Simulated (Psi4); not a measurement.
# C3H6S (SMILES CC1CS1) at B3LYP/6-31G(d) (Cartesian functions)

What is the vertical ionisation energy of C3H6S at B3LYP/6-31G* (Cartesian functions)? 

Program for the calculation: Psi4 1.11.

1 further run of the same task is left out (set aside as unsound or not needed).

**The experiment to reproduce.**

NIST CCCBDB quotes, for the gas: dipole moment 1.95 D.

The results are compared with them further down.

**1. The molecule**

The species is C3H6S (10 atoms), meant as a singlet with charge 0. As SMILES, `CC1CS1`. Geometry: relaxed at PBE0-D4/def2-TZVP.

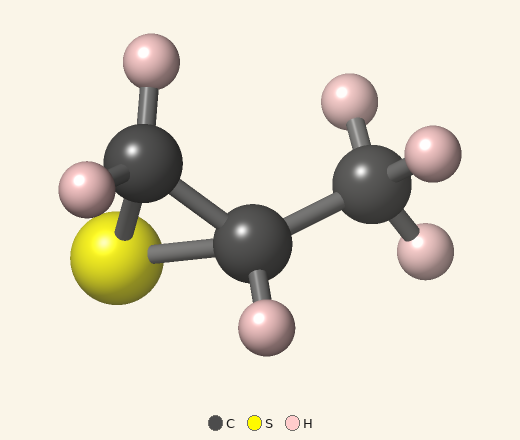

Viewed from a chosen angle; carbon dark grey, sulfur yellow, hydrogen pink.

**2. The energy at B3LYP/6-31G(d) (Cartesian functions)**

The input, job.in:

```
memory 2.2 GB

molecule m {
  0 1
  C     -0.771860     0.975470     0.157190
  C      0.084710    -0.040410    -0.537730
  C      0.907840    -0.984260     0.246900
  S     -0.485520    -1.759240    -0.597550
  H     -1.605710     1.286790    -0.474650
  H     -1.181030     0.564280     1.081900
  H     -0.181470     1.864830     0.400890
  H      0.518080     0.286930    -1.478850
  H      0.825740    -0.939040     1.328110
  H      1.889220    -1.255360    -0.126220
  symmetry c1
}

set basis 6-31G*
set reference rks
set puream false
set e_convergence 1e-09
set d_convergence 1e-08
set scf_type pk
set dft_radial_points 99
set dft_spherical_points 590

energy("b3lyp")
```

Started as:

```sh
$ psi4 -n 1 job.in job.out
```

job.out:

```text
[...]
  Running in c1 symmetry.
[...]
  Nuclear repulsion =  161.000948939061118
[...]
  Multiplicity = 1
[...]
  Nalpha       = 20
  Nbeta        = 20
[...]
    Number of basis functions: 76
[...]
   @RKS iter   1:  -515.82635602169285   -3.99748e-02   9.43569e-03 DIIS/ADIIS
[...]
   @RKS iter  12:  -516.10144818737263   -2.27374e-13   1.18401e-09 DIIS
[...]
    Orbital Energies [Eh]
    ---------------------
    Doubly Occupied:
       1A    -88.862383     2A    -10.230971     3A    -10.222750
       4A    -10.188257     5A     -7.924753     6A     -5.889843
       7A     -5.886469     8A     -5.878746     9A     -0.874266
      10A     -0.727016    11A     -0.617016    12A     -0.581771
      13A     -0.490897    14A     -0.446062    15A     -0.422492
      16A     -0.396260    17A     -0.373000    18A     -0.313946
      19A     -0.300745    20A     -0.222442
[...]
  @RKS Final Energy:  -516.10144818737263
   => Energetics <=
    Nuclear Repulsion Energy =            161.0009489390611179
    One-Electron Energy =               -1027.0053392626841742
    Two-Electron Energy =                 385.5994427358310759
    DFT Exchange-Correlation Energy =     -35.6965005995806806
    Empirical Dispersion Energy =           0.0000000000000000
    VV10 Nonlocal Energy =                  0.0000000000000000
    Total Energy =                       -516.1014481873726254
[...]
 Multipole Moments:
 ------------------------------------------------------------------------------------
     Multipole            Electronic (a.u.)      Nuclear  (a.u.)        Total (a.u.)
 ------------------------------------------------------------------------------------
 L = 1.  Multiply by 2.5417464519 to convert [e a0] to [Debye]
 Dipole X            :         -0.7562395            1.1980457            0.4418063
 Dipole Y            :         -5.1447208            5.8491614            0.7044406
 Dipole Z            :         -1.9656359            2.1944892            0.2288533
 Magnitude           :                                                    0.8624403
[...]
```

It took 13 s on 1 thread of AMD EPYC 9R45 (Zen 5), shared host; peak memory 1.4 GiB.

**3. The doublet cation: energy and forces at UB3LYP/6-31G(d) (Cartesian functions)**

The input, c3h6s.dat:

```
memory 2200 MB

molecule {
  1 2
  C
  C 1 1.499546
  C 2 1.47785 1 120.31696
  S 3 1.804201 2 66.15199 1 110.0621
  H 1 1.091535 2 111.18224 3 -155.52241
  H 1 1.091598 5 108.14644 2 -121.58094
  H 1 1.094948 5 108.00361 6 -117.39216
  H 2 1.086585 3 115.47438 4 -104.44193
  H 3 1.085265 2 117.39978 8 148.38839
  H 3 1.084353 9 114.94147 2 146.99818
  symmetry c1
}

set {
  basis                6-31G*
  reference            uks
  puream               false
  e_convergence        1e-09
  d_convergence        1e-08
  scf_type             pk
  dft_radial_points    99
  dft_spherical_points 590
  maxiter              100
}

result, w = gradient("b3lyp", return_wfn=True)
oeprop(w, "MULLIKEN_CHARGES", "QUADRUPOLE", "DIPOLE", title="B3LYP")
```

Started as:

```sh
$ psi4 c3h6s.dat c3h6s.out -n 1
```

c3h6s.out:

```text
[...]
  Running in c1 symmetry.
[...]
  Nuclear repulsion =  161.000944724794380
[...]
  Multiplicity = 2
[...]
  Nalpha       = 20
  Nbeta        = 19
[...]
    Number of basis functions: 76
[...]
   @UKS iter   1:  -515.51642309712747    2.69958e-01   9.31660e-03 DIIS/ADIIS
[...]
   @UKS iter  16:  -515.78097806071571   -2.38742e-12   6.84851e-09 DIIS
[...]
   @S^2 Observed:                7.537291184E-01
[...]
    Orbital Energies [Eh]
    ---------------------
    Alpha Occupied:
       1A    -89.202403     2A    -10.469334     3A    -10.462110
       4A    -10.382342     5A     -8.261237     6A     -6.229999
       7A     -6.221506     8A     -6.217530     9A     -1.145976
      10A     -0.946345    11A     -0.884261    12A     -0.813561
      13A     -0.731605    14A     -0.684772    15A     -0.629393
      16A     -0.613240    17A     -0.591840    18A     -0.565538
      19A     -0.551807    20A     -0.542185
    Alpha Virtual:
      21A     -0.235660    22A     -0.187410    23A     -0.100384
      24A     -0.080328    25A     -0.053862    26A     -0.029928
[...]
  @UKS Final Energy:  -515.78097806071571
   => Energetics <=
    Nuclear Repulsion Energy =            161.0009447247943797
    One-Electron Energy =               -1016.6278108541317806
    Two-Electron Energy =                 375.2871715704345092
    DFT Exchange-Correlation Energy =     -35.4412835018128547
    Empirical Dispersion Energy =           0.0000000000000000
    VV10 Nonlocal Energy =                  0.0000000000000000
    Total Energy =                       -515.7809780607157109
[...]
  -Total Gradient:
     Atom            X                  Y                   Z
    ------   -----------------  -----------------  -----------------
       1       -0.011062041106    -0.002972701375     0.010197295412
       2        0.024220165041     0.002360489997     0.003496584967
       3        0.013469706477    -0.000488175618     0.005224885116
       4       -0.020100925571    -0.001131178024    -0.008526629939
       5        0.000392163265    -0.001578067467     0.001003699766
       6        0.000527617970     0.001741033957     0.003372987186
       7        0.001888171580     0.000688839182    -0.003636432810
       8       -0.002746732910    -0.005601534411    -0.003774847555
       9       -0.004749094323     0.005530395384    -0.000690633315
      10       -0.001837453307     0.001446421697    -0.006667338750
[...]
 Multipole Moments:
 ------------------------------------------------------------------------------------
     Multipole            Electronic (a.u.)      Nuclear  (a.u.)        Total (a.u.)
 ------------------------------------------------------------------------------------
 L = 1.  Multiply by 2.5417464519 to convert [e a0] to [Debye]
 Dipole X            :          4.3246881           -4.6819861           -0.3572980
 Dipole Y            :          0.1532070           -0.3068471           -0.1536400
 Dipole Z            :          4.4934581           -4.2951871            0.1982710
 Magnitude           :                                                    0.4365530
 L = 2.  Multiply by 1.3450342976 to convert [e a0^2] to [Debye ang]
 Quadrupole XX       :       -113.7055145           95.5548901          -18.1506244
 Quadrupole XY       :         -2.8704091            3.0434731            0.1730639
[...]
  Mulliken Charges: (a.u.)
   Center  Symbol    Alpha    Beta     Spin     Total
       1     C     3.24432  3.22386  0.02046 -0.46818
       2     C     3.11118  3.13759 -0.02641 -0.24876
       3     C     3.19826  3.22824 -0.02997 -0.42650
       4     S     8.18679  7.21263  0.97416  0.60059
       5     H     0.38460  0.38584 -0.00124  0.22956
       6     H     0.40113  0.40180 -0.00067  0.19708
       7     H     0.38056  0.37400  0.00657  0.24544
       8     H     0.36636  0.34819  0.01818  0.28545
       9     H     0.36425  0.34596  0.01829  0.28978
      10     H     0.36255  0.34191  0.02063  0.29554
[...]
```

Run time: 31 s. Hardware: 1 thread of AMD EPYC 9R45 (Zen 5), shared host; peak memory 1.4 GiB.

**4. Summary of results**

Level: B3LYP/6-31G* (Cartesian functions).

```
                                          quantity          value
                       singlet C3H6S: total energy  -516.10145 Eh
                      singlet C3H6S: dipole moment         2.19 D
                        singlet C3H6S: HOMO energy       -6.05 eV
                        singlet C3H6S: LUMO energy        0.44 eV
                      singlet C3H6S: HOMO–LUMO gap        6.50 eV
                      doublet cation: total energy  -515.78098 Eh
doublet cation: HOMO energy (highest over α and β)      -14.70 eV
 doublet cation: LUMO energy (lowest over α and β)      -11.33 eV
                              doublet cation: ⟨S²⟩          0.754
          doublet cation: largest force on an atom     1.264 eV/Å
vertical ionisation energy (to the doublet cation)       8.720 eV
```

What this shows: Removing an electron at fixed nuclei costs 8.72 eV (841 kJ/mol). −ε(HOMO) before ionisation, 6.05 eV, is 2.67 eV below this ionisation energy. At B3LYP/6-31G*: Experiment gives 1.95 D for the dipole moment (NIST CCCBDB), so the computed value is 0.24 D (12 %) too high.
